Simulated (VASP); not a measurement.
# Where the states of Se lie

Se, cubic, space group Im3̄m (No. 229), a = 3.372 Å. An AM05 calculation by VASP (16 × 16 × 16 k-points). The cell was relaxed with AM05. Zero is the Fermi level.

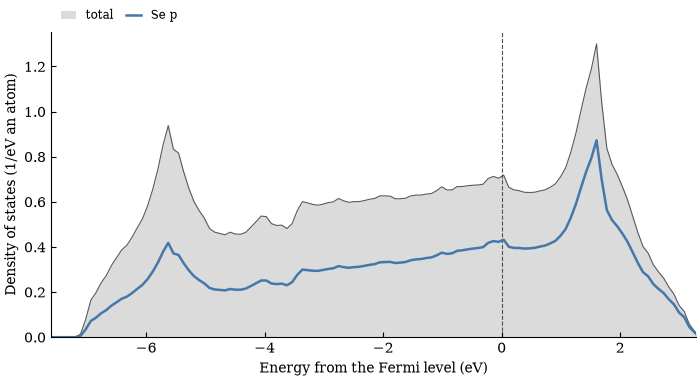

The density of states at the Fermi level is 0.73 per eV and atom; within 0.3 eV of it the states are mostly Se p (about 60 %). Free of electron–phonon enhancement, the electronic heat capacity that goes with it has γ = 1.7 mJ/(mol K²). From about −7.1 eV up to zero the filled states follow one another without a break and hold 4 electrons an atom; taken together they are mainly Se p (about 50 %). The run's other 2 electrons an atom lie deeper. The curves by orbital and the shares of the total count only what lies inside spheres round the atoms; the rest lies between them. The run leaves out spin–orbit coupling, which splits some of these states by up to a few tenths of an eV. Se normally takes another structure (P3₁21).

The underlying crystal structure is not the ambient form of Se, or its cell was measured under non-ambient conditions.

Cost of the run (VASP, SCF and DOS, AM05, Se, 1 atom, k-mesh 16×16×16, cutoff 400 eV): 14 s of wall time on 2 MPI ranks of Intel Xeon Platinum 8259CL at 2.50GHz (Skylake/Cascade Lake), shared host.
